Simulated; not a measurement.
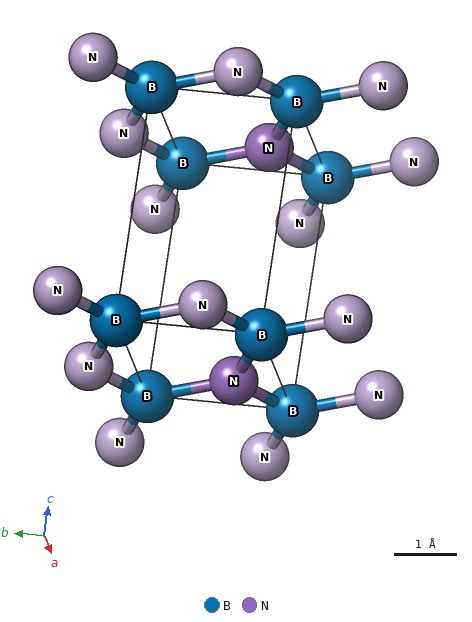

Fig. 1: The structure as given in the input (ball-and-stick view of the cell of the calculation, seen at an oblique angle; neighbours outside the cell are drawn fainter).

# Run report: BN, geometry relaxation (part 1 of 3)

The run: geometry relaxation of BN (2 atoms in the cell). Method and program: DFT PBE, scalar-relativistic, plane waves, PAW, no spin polarisation.

The structure derives from a Materials Project entry.

**The input**
```yaml
crystal:
  lattice:
    - [2.5120038153, -0.0039931644, -0.0029372399]
    - [-1.2521455355, 2.1777302907, 0.0060641689]
    - [-0.6334689247, -1.0804739731, 3.892815345]
  atoms:
    - { symbol: B, position: [0.9907434198, 0.9912562434, -0.0065655624] }
    - { symbol: "N", position: [0.6574055802, 0.3246277566, 0.9933705624] }
basis:
  ecutwfc: 420
kpoints:
  mp_grid: { grid: [10, 10, 6] }
hamiltonian:
  xc: pbe
scf:
  occupations: { method: gaussian, width: 0.02 }
output:
  forces: true
  stress: true
  eigenvalues: true
  write_density: true
  write_potential: true
  elf: true
  volumetric_format: npy
relax:
  adjacent_minimum: "off"
  f_tol: 0.005
  max_steps: 80
  cell: { stress_tol: 0.05 }
```

Machine: 1 thread of Arm Neoverse V2, 112 GiB of memory available, shared host.

Command:
```bash
dft run input.yaml --threads 1 --pin off --max-ram 3072MiB --backend cpu --events-out ev --progress --plain --runs-dir out
```

**What the program printed**
```
Engine: dft, aarch64-unknown-linux-gnu
Pseudopotentials: kind: paw
Pseudopotential: B, paw, valence charge 3, recommended cutoff 420 eV (normal), B.paw
Pseudopotential: N, paw, valence charge 5, recommended cutoff 420 eV (normal), N.paw
Functional definition: PBE
  parameter kappa = 0.804
  parameter beta = 0.06672455060314922
  exchange = pbe_x(kappa = kappa, mu = beta*pi^2/3)
  correlation = pbe_c(beta = beta)
Crystal: 2 atoms, lattice volume = 21.285 Å³
Basis set: ecut = 420 eV, 409 PW (Γ), exchange–correlation on 36×36×60 points (8 copies of the dense FFT grid, shifted against one another)
Bands: 8, of which v1, the nominal top of the filled ones, is band 4 counted from 1 (3 counted from 0)
Symmetry: 1 space group operations
Space group: P1 (ITA 1), of the structure as read, at distance tolerance 2.8e-5 Å
k-points: 304 of 600 (time reversal used)
Non-local potential: B, projectors of the file, l = 0: 2, l = 1: 2, l = 2: 1
Non-local potential: N, projectors of the file, l = 0: 2, l = 1: 2, l = 2: 1
PAW form: soft (Blöchl's): semilocal exchange-correlation on the pseudo side does not see the compensation charge
PAW one-centre angular grid: B, 110 points (default); XC on 64 Gauss nodes
PAW one-centre angular grid: N, 110 points (default); XC on 64 Gauss nodes
Initial density: superposition of atomic densities (neutral atoms: chi_scale 0, normalization atom), corrected by the library's trained network
Initial wavefunctions: pseudopotential atomic-orbital guess
Functional: x = pbe(κ = 0.804, μ = 0.2195149727645171), c = pbe(β = 0.06672455060314922)
SCF iter   1: F=—  HF=-542.427040 eV  |F-HF|=—  |Δ(HF+E_count)|=         —  Δρ=3.10e-3  dr2=7.67e-4  ethr=1.77e-3  ⟨swp⟩=4.9  Hψ=16700  notcnv=0
preconditioner: auto → none  [insulator: Δε(μ)=4.284 eV  Ē_g=18.057 eV  σ=0.020 eV  W_gap=1.00  n_scr=2 (ndim 8)  ℏωp=22.8 eV  f_vac=0.177  D(μ)=0.00/eV (n_scr^D=0)  ε∞_Penn≈2.6]
SCF iter   2: F=—  HF=-542.427959 eV  |F-HF|=—  |Δ(HF+E_count)|=   9.19e-4  Δρ=1.42e-3  dr2=1.31e-4  ethr=9.59e-6  ⟨swp⟩=2.7  Hψ=7209  notcnv=0
SCF iter   3: F=—  HF=-542.428113 eV  |F-HF|=—  |Δ(HF+E_count)|=   1.54e-4  Δρ=7.13e-4  dr2=2.30e-5  ethr=1.64e-6  ⟨swp⟩=2.3  Hψ=4157  notcnv=0
SCF iter   4: F=—  HF=-542.428184 eV  |F-HF|=—  |Δ(HF+E_count)|=   7.04e-5  Δρ=1.06e-4  dr2=4.39e-7  ethr=2.87e-7  ⟨swp⟩=2.7  Hψ=4304  notcnv=0
iter 5 did not close the SCF: its close was put off for the readings that it lacked (scf_convergence_deferred on its scf_iter line)
SCF iter   5: F=-542.428187 eV  HF=-542.428187 eV  |F-HF|=1.25e-7  |Δ(HF+E_count)|=   3.10e-6  Δρ=2.37e-5  dr2=2.52e-8  ethr=5.48e-9  ⟨swp⟩=2.1  Hψ=3434  notcnv=0
SCF iter   6: F=-542.428187 eV  HF=-542.428187 eV  |F-HF|=1.69e-9  |Δ(HF+E_count)|=   1.31e-7  Δρ=1.94e-6  dr2=2.74e-10  ethr=3.14e-10  ⟨swp⟩=5.3  Hψ=12056  notcnv=0
SCF 1 converged in 6 iterations: F = -542.428187 eV  dr2 = 2.74e-10
  greatest PAW one-centre occupation: 0.796 electrons in one spin orbital (limit 2), on the N atom at site 1 (counted from 0), in its partial waves of l = 0
relax step   1: F+E_penalty+E_count = -542.42818697 eV  Δ(F+E_penalty+E_count) = +0.000e0 eV  max|allowed force component| = 4.729e-3 eV/Å  Δτ_max = 0.0000 Å  P = +0.096 GPa  Ω = 21.285 Å³  (6 SCF iters, dr2 threshold 1.00e-7 eV, accepted)
Crystal: 2 atoms, lattice volume = 21.418 Å³
Basis set: ecut = 420 eV, 417 PW (Γ), exchange–correlation on 36×36×60 points (8 copies of the dense FFT grid, shifted against one another)
Initial density: handed on by an earlier stage of this run
Initial wavefunctions: those handed on with the density
iter 1 solved again at ethr=2.74e-6 eV; its pass at ethr=3.10e-3 eV (dr2=2.19e-4 eV) is discarded
SCF iter   1: F=—  HF=-542.428015 eV  |F-HF|=—  |Δ(HF+E_count)|=         —  Δρ=6.95e-4  dr2=1.74e-4  ethr=2.74e-6  ⟨swp⟩=2.0  Hψ=22745  notcnv=0
preconditioner: auto → none  [insulator: Δε(μ)=4.327 eV  Ē_g=18.043 eV  σ=0.020 eV  W_gap=1.00  n_scr=2 (ndim 8)  ℏωp=22.7 eV  f_vac=0.182  D(μ)=0.00/eV (n_scr^D=0)  ε∞_Penn≈2.6]
SCF iter   2: F=—  HF=-542.427982 eV  |F-HF|=—  |Δ(HF+E_count)|=   3.34e-5  Δρ=3.83e-4  dr2=2.30e-5  ethr=2.17e-6  ⟨swp⟩=2.5  Hψ=3529  notcnv=0
SCF iter   3: F=—  HF=-542.427982 eV  |F-HF|=—  |Δ(HF+E_count)|=   5.06e-8  Δρ=1.28e-4  dr2=3.74e-6  ethr=2.87e-7  ⟨swp⟩=2.2  Hψ=3335  notcnv=0
SCF iter   4: F=-542.427983 eV  HF=-542.427983 eV  |F-HF|=1.16e-7  |Δ(HF+E_count)|=   1.00e-6  Δρ=3.41e-5  dr2=1.17e-7  ethr=2.50e-9  ⟨swp⟩=6.7  Hψ=15145  notcnv=0
SCF 2 converged in 4 iterations: F = -542.427983 eV  dr2 = 1.17e-7
relax step   2: F+E_penalty+E_count = -542.42798276 eV  Δ(F+E_penalty+E_count) = +2.042e-4 eV  max|allowed force component| = 2.637e-3 eV/Å  Δτ_max = 0.0002 Å  P = +0.063 GPa  Ω = 21.418 Å³  energy of the carried Pulay correction = -4.675e-4 eV  (4 SCF iters, dr2 threshold 2.00e-7 eV, accepted)
Crystal: 2 atoms, lattice volume = 21.728 Å³
Basis set: ecut = 420 eV, 431 PW (Γ), exchange–correlation on 36×36×60 points (8 copies of the dense FFT grid, shifted against one another)
iter 1 solved again at ethr=1.32e-5 eV; its pass at ethr=3.10e-3 eV (dr2=1.06e-3 eV) is discarded
SCF iter   1: F=—  HF=-542.427337 eV  |F-HF|=—  |Δ(HF+E_count)|=         —  Δρ=1.60e-3  dr2=9.51e-4  ethr=1.32e-5  ⟨swp⟩=1.8  Hψ=22897  notcnv=0
preconditioner: auto → none  [insulator: Δε(μ)=4.367 eV  Ē_g=17.998 eV  σ=0.020 eV  W_gap=1.00  n_scr=2 (ndim 8)  ℏωp=22.5 eV  f_vac=0.200  D(μ)=0.00/eV (n_scr^D=0)  ε∞_Penn≈2.6]
SCF iter   2: F=—  HF=-542.427150 eV  |F-HF|=—  |Δ(HF+E_count)|=   1.87e-4  Δρ=8.96e-4  dr2=1.26e-4  ethr=1.19e-5  ⟨swp⟩=2.9  Hψ=4771  notcnv=0
SCF iter   3: F=—  HF=-542.427154 eV  |F-HF|=—  |Δ(HF+E_count)|=   3.90e-6  Δρ=3.01e-4  dr2=2.08e-5  ethr=1.58e-6  ⟨swp⟩=2.3  Hψ=3354  notcnv=0
SCF iter   4: F=—  HF=-542.427160 eV  |F-HF|=—  |Δ(HF+E_count)|=   5.75e-6  Δρ=7.92e-5  dr2=6.34e-7  ethr=2.60e-7  ⟨swp⟩=3.0  Hψ=3672  notcnv=0
SCF iter   5: F=-542.427161 eV  HF=-542.427161 eV  |F-HF|=3.08e-10  |Δ(HF+E_count)|=   7.48e-7  Δρ=6.61e-6  dr2=5.65e-9  ethr=2.04e-9  ⟨swp⟩=9.5  Hψ=17056  notcnv=0
SCF 3 converged in 5 iterations: F = -542.427161 eV  dr2 = 5.65e-9
relax step   3: F+E_penalty+E_count = -542.42716061 eV  Δ(F+E_penalty+E_count) = +8.221e-4 eV  max|allowed force component| = 4.065e-3 eV/Å  Δτ_max = 0.0002 Å  P = -0.004 GPa  Ω = 21.728 Å³  energy of the carried Pulay correction = -1.547e-3 eV  (5 SCF iters, dr2 threshold 1.63e-7 eV, accepted)
Initial wavefunctions: pseudopotential atomic-orbital guess (no wavefunctions were taken with the density)
iter 1 solved again at ethr=7.57e-8 eV; its pass at ethr=3.10e-3 eV (dr2=6.06e-6 eV) is discarded
SCF iter   1: F=—  HF=-542.429079 eV  |F-HF|=—  |Δ(HF+E_count)|=         —  Δρ=1.71e-4  dr2=8.62e-7  ethr=7.57e-8  ⟨swp⟩=3.1  Hψ=24403  notcnv=0
preconditioner: auto → none  [insulator: Δε(μ)=4.380 eV  Ē_g=18.015 eV  σ=0.020 eV  W_gap=1.00  n_scr=2 (ndim 8)  ℏωp=22.5 eV  f_vac=0.191  D(μ)=0.00/eV (n_scr^D=0)  ε∞_Penn≈2.6]
SCF iter   2: F=—  HF=-542.429087 eV  |F-HF|=—  |Δ(HF+E_count)|=   7.92e-6  Δρ=8.39e-5  dr2=2.14e-7  ethr=1.08e-8  ⟨swp⟩=2.2  Hψ=3511  notcnv=0
SCF iter   3: F=—  HF=-542.429089 eV  |F-HF|=—  |Δ(HF+E_count)|=   2.02e-6  Δρ=3.02e-5  dr2=4.84e-8  ethr=2.67e-9  ⟨swp⟩=2.2  Hψ=3534  notcnv=0
SCF iter   4: F=—  HF=-542.429089 eV  |F-HF|=—  |Δ(HF+E_count)|=   2.26e-7  Δρ=2.95e-6  dr2=4.86e-10  ethr=6.05e-10  ⟨swp⟩=2.0  Hψ=3648  notcnv=0
SCF iter   5: F=-542.429089 eV  HF=-542.429089 eV  |F-HF|=2.02e-11  |Δ(HF+E_count)|=   1.83e-9  Δρ=2.95e-7  dr2=6.29e-12  ethr=1.00e-12  ⟨swp⟩=4.5  Hψ=10973  notcnv=0
SCF 4 converged in 5 iterations: F = -542.429089 eV  dr2 = 6.29e-12
relax step   4: F+E_penalty+E_count = -542.42908933 eV  Δ(F+E_penalty+E_count) = -1.929e-3 eV  max|allowed force component| = 4.014e-3 eV/Å  Δτ_max = 0.0000 Å  P = +0.123 GPa  Ω = 21.728 Å³  stress off target by 2.47e-1 GPa  SCF on the basis re-selected at this cell (its energy is not comparable with the rows above)  (5 SCF iters)
basis re-selected at this cell: Δ(F+E_penalty+E_count) = -1.929e-3 eV, ΔP = +0.127 GPa vs the last step (what re-selecting the basis moved, of the pressure what is left beyond the Pulay correction that the steps carried, after the strain that the cell walked since its last selection, with what the two solves' SCF thresholds leave and, on support functions, any second-order correction that the steps lacked; it is no measure of the basis error at this ecutwfc). This SCF's stress stands 2.47e-1 GPa from its target on what of the cell is left free (relax.cell.stress_tol is 5.00e-2 GPa) and its largest allowed force component is 4.01e-3 eV/Å (relax.f_tol is 5.00e-3 eV/Å): not within both, so this SCF does not close the relaxation
Crystal: 2 atoms, lattice volume = 22.031 Å³
Basis set: ecut = 420 eV, 435 PW (Γ), exchange–correlation on 36×36×60 points (8 copies of the dense FFT grid, shifted against one another)
iter 1 solved again at ethr=1.22e-5 eV; its pass at ethr=3.10e-3 eV (dr2=9.76e-4 eV) is discarded
SCF iter   1: F=—  HF=-542.428525 eV  |F-HF|=—  |Δ(HF+E_count)|=         —  Δρ=1.54e-3  dr2=9.04e-4  ethr=1.22e-5  ⟨swp⟩=1.7  Hψ=23015  notcnv=0
preconditioner: auto → none  [insulator: Δε(μ)=4.409 eV  Ē_g=17.962 eV  σ=0.020 eV  W_gap=1.00  n_scr=2 (ndim 8)  ℏωp=22.4 eV  f_vac=0.210  D(μ)=0.00/eV (n_scr^D=0)  ε∞_Penn≈2.6]
SCF iter   2: F=—  HF=-542.428327 eV  |F-HF|=—  |Δ(HF+E_count)|=   1.98e-4  Δρ=8.54e-4  dr2=1.18e-4  ethr=1.13e-5  ⟨swp⟩=2.9  Hψ=4740  notcnv=0
SCF iter   3: F=—  HF=-542.428327 eV  |F-HF|=—  |Δ(HF+E_count)|=   3.43e-7  Δρ=2.80e-4  dr2=1.86e-5  ethr=1.47e-6  ⟨swp⟩=2.2  Hψ=3320  notcnv=0
SCF iter   4: F=—  HF=-542.428332 eV  |F-HF|=—  |Δ(HF+E_count)|=   4.79e-6  Δρ=7.47e-5  dr2=5.75e-7  ethr=2.33e-7  ⟨swp⟩=2.9  Hψ=3657  notcnv=0
SCF iter   5: F=-542.428333 eV  HF=-542.428333 eV  |F-HF|=1.41e-9  |Δ(HF+E_count)|=   6.58e-7  Δρ=6.88e-6  dr2=6.50e-9  ethr=1.90e-9  ⟨swp⟩=9.3  Hψ=17019  notcnv=0
SCF 5 converged in 5 iterations: F = -542.428333 eV  dr2 = 6.50e-9
relax step   5: F+E_penalty+E_count = -542.42833259 eV  Δ(F+E_penalty+E_count) = +7.567e-4 eV  max|allowed force component| = 3.291e-3 eV/Å  Δτ_max = 0.0003 Å  P = +0.031 GPa  Ω = 22.031 Å³  energy of the carried Pulay correction = -1.022e-3 eV  (5 SCF iters, dr2 threshold 1.52e-7 eV, accepted)
Crystal: 2 atoms, lattice volume = 22.075 Å³
iter 1 solved again at ethr=3.04e-7 eV; its pass at ethr=3.10e-3 eV (dr2=2.43e-5 eV) is discarded
SCF iter   1: F=—  HF=-542.428189 eV  |F-HF|=—  |Δ(HF+E_count)|=         —  Δρ=2.29e-4  dr2=1.98e-5  ethr=3.04e-7  ⟨swp⟩=2.0  Hψ=22002  notcnv=0
preconditioner: auto → none  [insulator: Δε(μ)=4.424 eV  Ē_g=17.972 eV  σ=0.020 eV  W_gap=1.00  n_scr=2 (ndim 8)  ℏωp=22.4 eV  f_vac=0.207  D(μ)=0.00/eV (n_scr^D=0)  ε∞_Penn≈2.5]
SCF iter   2: F=—  HF=-542.428188 eV  |F-HF|=—  |Δ(HF+E_count)|=   1.22e-6  Δρ=1.25e-4  dr2=2.55e-6  ethr=2.48e-7  ⟨swp⟩=2.6  Hψ=3527  notcnv=0
SCF iter   3: F=—  HF=-542.428188 eV  |F-HF|=—  |Δ(HF+E_count)|=   1.22e-7  Δρ=4.08e-5  dr2=3.97e-7  ethr=3.19e-8  ⟨swp⟩=2.2  Hψ=3316  notcnv=0
SCF iter   4: F=—  HF=-542.428188 eV  |F-HF|=—  |Δ(HF+E_count)|=   2.93e-8  Δρ=1.13e-5  dr2=1.32e-8  ethr=4.96e-9  ⟨swp⟩=2.9  Hψ=3672  notcnv=0
SCF iter   5: F=—  HF=-542.428188 eV  |F-HF|=—  |Δ(HF+E_count)|=   1.50e-8  Δρ=1.15e-6  dr2=2.69e-10  ethr=1.65e-10  ⟨swp⟩=3.0  Hψ=3690  notcnv=0
SCF iter   6: F=-542.428188 eV  HF=-542.428188 eV  |F-HF|=5.46e-12  |Δ(HF+E_count)|=  2.07e-11  Δρ=2.96e-7  dr2=1.06e-11  ethr=1.00e-12  ⟨swp⟩=6.1  Hψ=9512  notcnv=0
SCF 6 converged in 6 iterations: F = -542.428188 eV  dr2 = 1.06e-11
relax step   6: F+E_penalty+E_count = -542.42818810 eV  Δ(F+E_penalty+E_count) = +1.445e-4 eV  max|allowed force component| = 1.854e-3 eV/Å  Δτ_max = 0.0002 Å  P = +0.005 GPa  Ω = 22.075 Å³  energy of the carried Pulay correction = -1.171e-3 eV  (6 SCF iters, accepted)
iter 1 solved again at ethr=7.45e-8 eV; its pass at ethr=3.10e-3 eV (dr2=5.96e-6 eV) is discarded
SCF iter   1: F=—  HF=-542.429521 eV  |F-HF|=—  |Δ(HF+E_count)|=         —  Δρ=1.20e-4  dr2=4.13e-7  ethr=7.45e-8  ⟨swp⟩=3.2  Hψ=24469  notcnv=0
preconditioner: auto → none  [insulator: Δε(μ)=4.427 eV  Ē_g=17.975 eV  σ=0.020 eV  W_gap=1.00  n_scr=2 (ndim 8)  ℏωp=22.4 eV  f_vac=0.206  D(μ)=0.00/eV (n_scr^D=0)  ε∞_Penn≈2.5]
SCF iter   2: F=—  HF=-542.429526 eV  |F-HF|=—  |Δ(HF+E_count)|=   5.06e-6  Δρ=5.89e-5  dr2=1.02e-7  ethr=5.16e-9  ⟨swp⟩=2.2  Hψ=3519  notcnv=0
SCF iter   3: F=—  HF=-542.429527 eV  |F-HF|=—  |Δ(HF+E_count)|=   6.93e-7  Δρ=1.92e-5  dr2=3.11e-8  ethr=1.28e-9  ⟨swp⟩=2.1  Hψ=3588  notcnv=0
SCF iter   4: F=—  HF=-542.429527 eV  |F-HF|=—  |Δ(HF+E_count)|=   4.21e-8  Δρ=2.23e-6  dr2=2.92e-10  ethr=3.89e-10  ⟨swp⟩=2.0  Hψ=3496  notcnv=0
SCF iter   5: F=-542.429527 eV  HF=-542.429527 eV  |F-HF|=9.55e-12  |Δ(HF+E_count)|=  8.79e-10  Δρ=2.31e-7  dr2=3.91e-12  ethr=1.00e-12  ⟨swp⟩=4.4  Hψ=10828  notcnv=0
SCF 7 converged in 5 iterations: F = -542.429527 eV  dr2 = 3.91e-12
relax step   7: F+E_penalty+E_count = -542.42952690 eV  Δ(F+E_penalty+E_count) = -1.339e-3 eV  max|allowed force component| = 1.874e-3 eV/Å  Δτ_max = 0.0000 Å  P = +0.097 GPa  Ω = 22.075 Å³  stress off target by 1.76e-1 GPa  SCF on the basis re-selected at this cell (its energy is not comparable with the rows above)  (5 SCF iters)
basis re-selected at this cell: Δ(F+E_penalty+E_count) = -1.339e-3 eV, ΔP = +0.092 GPa vs the last step (what re-selecting the basis moved, of the pressure what is left beyond the Pulay correction that the steps carried, after the strain that the cell walked since its last selection, with what the two solves' SCF thresholds leave and, on support functions, any second-order correction that the steps lacked; it is no measure of the basis error at this ecutwfc). This SCF's stress stands 1.76e-1 GPa from its target on what of the cell is left free (relax.cell.stress_tol is 5.00e-2 GPa) and its largest allowed force component is 1.87e-3 eV/Å (relax.f_tol is 5.00e-3 eV/Å): not within both, so this SCF does not close the relaxation
Crystal: 2 atoms, lattice volume = 22.325 Å³
Basis set: ecut = 420 eV, 445 PW (Γ), exchange–correlation on 36×36×60 points (8 copies of the dense FFT grid, shifted against one another)
iter 1 solved again at ethr=9.61e-6 eV; its pass at ethr=3.10e-3 eV (dr2=7.69e-4 eV) is discarded
```
